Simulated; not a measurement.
# SiO2 (P3_121): C_O, q = −1, part 2 of 2

Wanted: the geometry of C_O at charge −1 in SiO2 (P3_121), and the states that it brings. We take a cell of 72 host atoms with 1 O taken out and 1 C put in.

Plane-wave PAW DFT, r2SCAN; relaxation and single points of a defect supercell at fixed charge in a uniform background.

So far: The structure; Relaxing the atoms, r2SCAN.

## Step 2: Relaxing the atoms, r2SCAN (continued)

Level of this step: plane-wave PAW DFT, r2SCAN; relaxation of all atoms of a defect supercell at fixed charge in a uniform background; PAW set soft_1.

The steps of the relaxation:

```tsv
step	energy less that of the first step (eV)	largest force component (eV/Å)
1	0.0000	5.5805
2	-3.0252	3.2006
3	-4.7568	1.5019
4	-5.0902	0.6440
5	-5.1228	0.1676
6	-5.1263	0.0643
7	-5.1267	0.0064
```

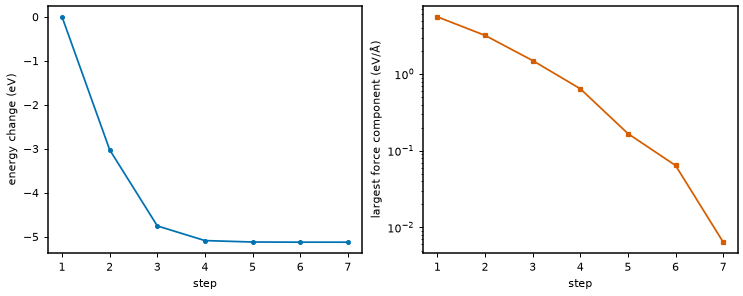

Energy and largest force along the relaxation.

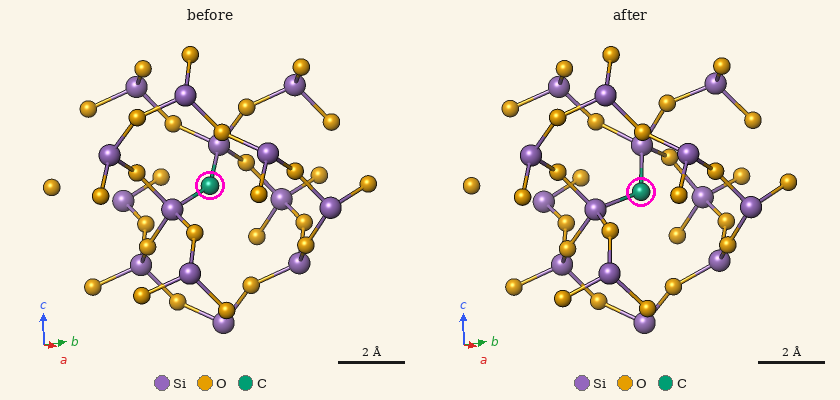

Before and after: the atoms that start within 5 Å of the centre. C14, which moves most, is ringed if it is among them. Bonds to atoms that aren't drawn are left out.

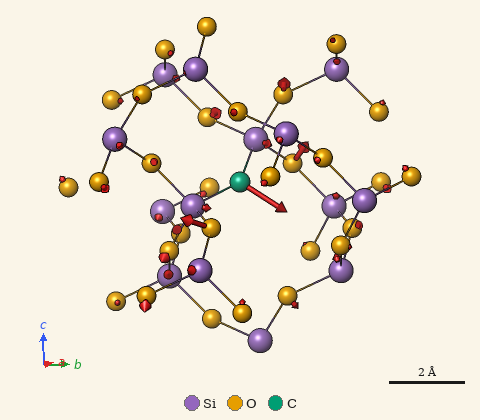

Displacements in the relaxation from the typed sites near the centre, exaggerated, the mean shift taken out; the longest in the cell stands for 0.37 Å. Bonds to atoms that aren't drawn are left out.

The atoms that moved most (Å, from the sites as typed, ahead of the random displacement, the mean shift of all atoms taken out):

```tsv
atom	dx	dy	dz	length
C14	0.072	0.295	-0.205	0.366
O9	0.118	-0.212	0.062	0.250
O34	-0.143	0.122	0.135	0.231
O35	-0.113	0.030	0.098	0.153
O40	0.113	-0.021	-0.084	0.143
O15	-0.090	0.090	0.038	0.133
O8	0.090	-0.027	-0.089	0.130
O4	0.092	-0.059	-0.062	0.125
```

The largest force component ends at 0.0064 eV/Å, within the tolerance of 0.02 eV/Å. The energy fell by 5.13 eV, counted from the randomly displaced start.

Neighbours of C14 at the end:

```tsv
atom	distance (Å)
Si10	1.746
Si30	1.748
O34	2.761
O9	2.808
O35	2.813
O4	2.827
O16	2.910
O15	2.978
```

## Step 3: Levels and charges at this geometry

Defect states can disperse in a cell of this size, so the energy is taken again at a 2×2×2 shifted mesh, on the relaxed structure. This run also reports how far each state near the gap is spread, and the spin density at the nuclei.

The sampling is now a 2×2×2 shifted mesh.

File qm1_M1.point/input.yaml:

```yaml
crystal:
  checkpoint: "../qm1_M1.relax.run"
  host: checkpoint
total_charge: -1
basis:
  ecutwfc: 500
  xc_grid: 2
hamiltonian:
  xc: r2scan
  pseudopotentials: { kind: paw, paw: { folder: soft_1 } }
kpoints:
  mp_grid: { grid: [2, 2, 2], shift: [0.5, 0.5, 0.5] }
magnetization:
  spin_polarized: true
  initial_magnetization: 1
  spin_locking: { lock_magnetization: hard }
scf:
  occupations: { method: fermi_dirac, width: 0.01 }
  max_iter: 100
output:
  forces: true
  eigenvalues: true
  charged_corrections:
    epsilon: [2.49, 2.49, 2.52]
    static_epsilon: [4.64, 4.64, 4.86]
    defect_position: [0.293394, 0.427913, 0.558959]
  eigenstates: { localisation: true }
  populations: true
  efg: {}
checkpoint:
  read: "../qm1_M1.relax.run"
  write: "../qm1_M1.point.run"
  compress: false
  write_wavefunctions: false
  write_every: 100000
```

Run with:

```
> dft run input.yaml --threads 4 --pin off --max-ram 15073MiB --backend cpu --events-out ev --progress --plain --runs-dir out
```

Numbers of over 12 decimals in the logs are rounded to 6 here.

The log of the run:

```text
[...]
crystal.checkpoint: the structure is that of <dir>, a `relax` run, at its step 7: its result, under r2scan at a charge of -1 e; 72 atoms read, 0 with a starting moment; crystal.structure_sha256 for this input is
[...]
Crystal: 72 atoms, lattice volume = 908.797 Å³
Basis set: ecut = 500 eV, 23025 PW (Γ), exchange–correlation on 144×144×160 points (8 copies of the dense FFT grid, shifted against one another)
Bands: 264, of which v1, the nominal top of the filled ones, is band 192 counted from 1 (191 counted from 0)
Symmetry: 1 space group operations
[...]
k-points: 4 of 8 (time reversal used)
[...]
Stability of the state it starts from, as read at its close in the collinear treatment: not read, because the mixer in use, unlike msr1, does not test its closes by its own steps (another_mixer); its run was given moments
Starting moments: Σ|m| = 1 μB on 72 of 72 sites; this step starts from the density that it was given
[...]
SCF iter   6: F=-42394.045859 eV  HF=-42394.045859 eV  |F-HF|=8.13e-9  |Δ(HF+E_count)|=   7.56e-9  Δρ=1.05e-6 (↑8.36e-7 ↓1.05e-6)  dr2=2.41e-8  dr2_τ=1.63e-10  dr2_m=6.78e-10  M=1.000 μB ∫|m|=1.105 μB  ethr=2.61e-11  ⟨swp⟩=7.6  Hψ=7316  notcnv=0
SCF 1 converged in 6 iterations: F = -42394.045859 eV  dr2 = 2.41e-8
[...]
this state was not tested for a lower state beside it, because the mixer in use, unlike msr1, does not test its closes by its own steps (another_mixer; see scf.mixing.algorithm and scf.lower_state_search)
SCF converged after 6 iterations
Magnetization: 1.0000 μB (192.0000 up, 191.0000 down)
Absolute magnetization: 1.1066 μB (∫|ρ↑−ρ↓|, with the PAW one-centre terms)
[...]
Per-site moments (μB) at R_I (Å): [(1.6345775106791075e-6, 0.664292), (-0.000174903, 0.661670), (7.761202004385483e-6, 0.663807), [... 69 left out ...]
Free energy (F): -42394.045859 eV
[...]
Internal energy: -42394.045859 eV  (E = F + TS)
E sigma→0 (E₀):  -42394.045859 eV
Fermi energy:    6.378179 (↑ 7.134888, ↓ 6.378179) eV
[...]
--- Forces (eV/Å), atoms counted from 1 ---
  atom   1  Si    -0.00249228    -0.00072476    -0.00300475
  atom   2  Si    -0.00441822    -0.00191754    -0.00527163
  [... 1 atom left out ...]
  atom   4  O      0.00478215    -0.00330288     0.00454749
  [... 4 atoms left out ...]
  atom   9  O     -0.00254776     0.00100997     0.00289481
  atom  10  Si     0.00453927    -0.00392478     0.00531484
  [... 3 atoms left out ...]
  atom  14  C      0.00210113    -0.00728591    -0.00101070
  atom  15  O     -0.00225650     0.00538883    -0.00058010
  atom  16  O     -0.00044293    -0.00199215    -0.00428176
  [... 13 atoms left out ...]
  atom  30  Si     0.00213016     0.00223345    -0.00130751
  [... 3 atoms left out ...]
  atom  34  O     -0.00300970     0.00287162    -0.00058808
  atom  35  O      0.00932586     0.00403336     0.00229054
  [... 9 atoms left out ...]
  atom  45  O     -0.00182324    -0.00032531     0.00019193
  [... 27 atoms left out ...]
  max |Σ_I F_I| component: 1.91e-3 eV/Å
--- PAW observables at the nuclei: V_zz in 10²¹ V/m², potentials from the cell's mean, atoms counted from 1 ---
  [... 6 lines on atoms farther from the defect left out ...]
  atom   4  O  V_zz =    +8.378161   η = 0.3396   by run symmetry: allowed
            electrostatic potential = -619.679101 V   contact ρ = 2152.911910 e/Å³   contact ρ_s (e/Å³): all electrons +0.092737, valence +0.140672
  [... 8 lines on atoms farther from the defect left out ...]
  atom   9  O  V_zz =    +8.787445   η = 0.3063   by run symmetry: allowed
[...]
atom  10  Si V_zz =    -6.548305   η = 0.0885   by run symmetry: allowed
[...]
atom  14  C  V_zz =    +5.099816   η = 0.2135   by run symmetry: allowed
[...]
atom  15  O  V_zz =    +8.918689   η = 0.2961   by run symmetry: allowed
[...]
atom  16  O  V_zz =    +8.662802   η = 0.1891   by run symmetry: allowed
[...]
atom  30  Si V_zz =    -6.205280   η = 0.2487   by run symmetry: allowed
[...]
atom  34  O  V_zz =    +8.013086   η = 0.2124   by run symmetry: allowed
[...]
atom  35  O  V_zz =    +8.487408   η = 0.2720   by run symmetry: allowed
[...]
atom  45  O  V_zz =    +9.244307   η = 0.1692   by run symmetry: allowed
[...]
F Makov-Payne    = n/a  (the rows are of the electrons' constant alone; dft place-levels tells what screens the charge)
[...]
--- Band table (eV; the first three rows and the last of 8) ---
[...]
[... further k-points left out ...]
--- Löwdin populations: 72 sites ---
  site symbol       q [e]    m [muB]
     0     Si      2.2042    -0.0000
     1     Si      2.2117    -0.0017
  [... 1 atom left out ...]
     3      O      6.7942     0.0263
  [... 4 atoms left out ...]
     8      O      6.7998     0.0064
     9     Si      2.4353     0.0243
  [... 3 atoms left out ...]
    13      C      4.9365     0.8569
    14      O      6.7970     0.0029
    15      O      6.7995     0.0065
  [... 13 atoms left out ...]
    29     Si      2.4453     0.0223
  [... 3 atoms left out ...]
    33      O      6.7948     0.0154
    34      O      6.7963     0.0213
  [... 9 atoms left out ...]
    44      O      6.7920     0.0031
  [... 27 atoms left out ...]
  spilling = 0.013696 (of n_electrons = 383.000000)
```

The job ended after 3.7 min (4 threads of Arm Neoverse V1, shared host; peak memory 6.1 GiB).

The column dr2 measures how far the density is from self-consistency, as an energy; F and HF (Harris–Foulkes) agree once it is small.

Under r2SCAN at a 2×2×2 shifted mesh the largest force component on this structure is 0.01 eV/Å.

States next to the filling edge at the first k-point, on the run's own zero (eigenstates.tsv). The participation number counts the atoms that a state is spread over, of 72; bands count from 0.

```tsv
spin	band	energy (eV)	occupation	participation	largest share on	share
down	185	1.878	1.00	27.5	O60	0.10
down	186	1.921	1.00	38.8	O15	0.05
down	187	1.992	1.00	13.7	O4	0.17
down	188	2.042	1.00	17.1	O34	0.15
down	189	3.032	1.00	5.1	C14	0.39
down	190	5.541	1.00	2.2	C14	0.67
down	191	7.214	0.00	2.5	C14	0.62
down	192	9.488	0.00	63.6	O72	0.02
down	193	10.142	0.00	48.8	O18	0.03
down	194	10.274	0.00	47.5	O5	0.05
down	195	10.422	0.00	56.5	O59	0.03
up	186	1.910	1.00	39.8	O15	0.05
up	187	1.975	1.00	14.6	O4	0.17
up	188	2.030	1.00	18.1	O34	0.14
up	189	2.800	1.00	5.5	C14	0.37
up	190	4.695	1.00	2.0	C14	0.70
up	191	5.215	1.00	2.1	C14	0.68
up	192	9.470	0.00	63.7	O72	0.02
up	193	10.136	0.00	49.0	O18	0.03
up	194	10.264	0.00	47.8	O5	0.05
up	195	10.413	0.00	57.4	O59	0.03
up	196	10.900	0.00	56.1	O33	0.03
```

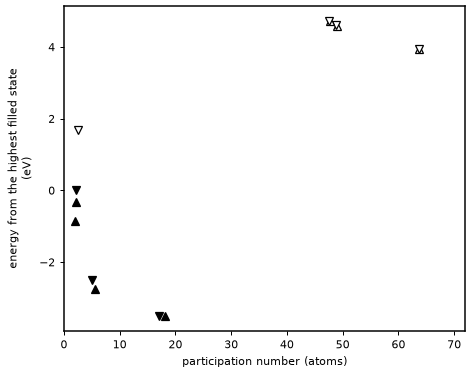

States next to the filling edge at the first k-point: energy against spread. Filled marks are occupied, open marks empty; triangles up and down are the spins.

Under r2SCAN at the first k-point of a 2×2×2 shifted mesh, the highest filled state is spin down, spread over 2 of 72 atoms, and the lowest empty one, 1.67 eV above it, is spin down, spread over 2 of 72 atoms.

Löwdin populations of the atoms near the centre, and their excess over far atoms of the same element, which can also hold differences between inequivalent host sites (the log counts sites from 0):

```tsv
atom	distance from the centre (Å)	electrons	excess
C14	0.37	4.937	-
Si10	1.57	2.435	0.230
Si30	1.65	2.445	0.240
O16	2.59	6.799	0.003
O4	2.72	6.794	-0.002
O15	2.73	6.797	0.001
O35	2.74	6.796	0.000
O9	2.78	6.800	0.004
```

The largest moments in the atoms' spheres: C14 0.37, O4 0.02, O35 0.02, O34 0.01, O16 0.01, O9 0.00 μB.

Contact couplings A = (2/3) μ0 ge μB gN μN ρs / (2S h), for each element's most abundant magnetic isotope:

```tsv
atom	isotope	distance from the centre (Å)	contact spin density (e/Å³)	A (MHz)
C14	13C	0.37	0.486	80.9
Si10	29Si	1.57	-0.387	50.9
Si30	29Si	1.65	-0.370	48.7
O35	17O	2.74	0.195	-17.5
O4	17O	2.72	0.0927	-8.3
O9	17O	2.78	0.0738	-6.6
O45	17O	3.33	0.0594	-5.3
Si38	29Si	4.27	0.0255	-3.4
O34	17O	2.84	0.0366	-3.3
O70	17O	3.57	0.0344	-3.1
```

From the caveats of place-levels on the r2SCAN run of this state at a 2×2×2 shifted mesh, each cut to its opening words:

- charge −1 (1 μB): its displacements don't fall off away from the defect: farther atoms stand 0.028 Å off the host's places
- charge −1 (1 μB): flagged: stability check not made

## Step 4: Summary of results

| Property | Result |
| --- | --- |
| charge | −1 |
| total moment | 1.00 μB, locked in the input |
| energy gained in the first finished relaxation of this state as set up | 5.13 eV, from the randomly displaced start |
| largest displacement from the ideal sites | 0.37 Å |
| neighbours of C14 | Si 1.75, Si 1.75, O 2.76, O 2.81, O 2.81, O 2.83 Å |
| correction by place-levels, image charge and alignment (r2SCAN) | 0.39 eV |
| move of C14 off its site | 0.37 Å |
| highest filled state at the first k-point | spin down, spread over 2 of 72 atoms |
| lowest empty state at the first k-point | 1.67 eV above it, spin down, spread over 2 of 72 atoms |
| largest contact hyperfine coupling | 81 MHz (13C, C14) |

What this shows: At charge −1 the cell relaxes by 5.13 eV from its start (a figure that depends in part on that start) in its first finished relaxation; after the last one (r2SCAN) atoms stand up to 0.37 Å from the ideal sites; at the first k-point the highest filled state is spread over 2 of 72 atoms and the lowest empty one lies 1.67 eV above it. place-levels (r2SCAN) holds charge −1 at 1 μB, and puts (0/−1) at 4.21 eV and (−1/−2) at 5.96 eV above the valence top, with a gap of 6.60 eV. The energy fell by 5.127 eV from the randomly displaced start; against the sites as typed, C14 ends farthest off, by 0.37 Å, once the mean shift is taken out. Against a neutral run at the same places, place-levels reads the difference in charge as narrow (1.05 Å where it is widest against the cell, wide from 1.48 Å); the carrier so read can be that of either run. Limits: r2SCAN makes the gap too small and tends to spread out bound carriers.

[Logs are printed without paths, hosts, clocks, repeated set-up lines and the standing remarks that a program may print on its own settings, such as how far it seeks lower states.]

[Hosts, paths, dates, database ids (printed as entryN), source tags and the programs' standing remarks are cut or masked in the printed files.]

[A defect's name tells the site on which it was built; relaxed atoms can leave that site.]

[For some hosts the program warned that the k-mesh of the response run may be too coarse for force constants and the static dielectric constant; such warnings are not shown here.]
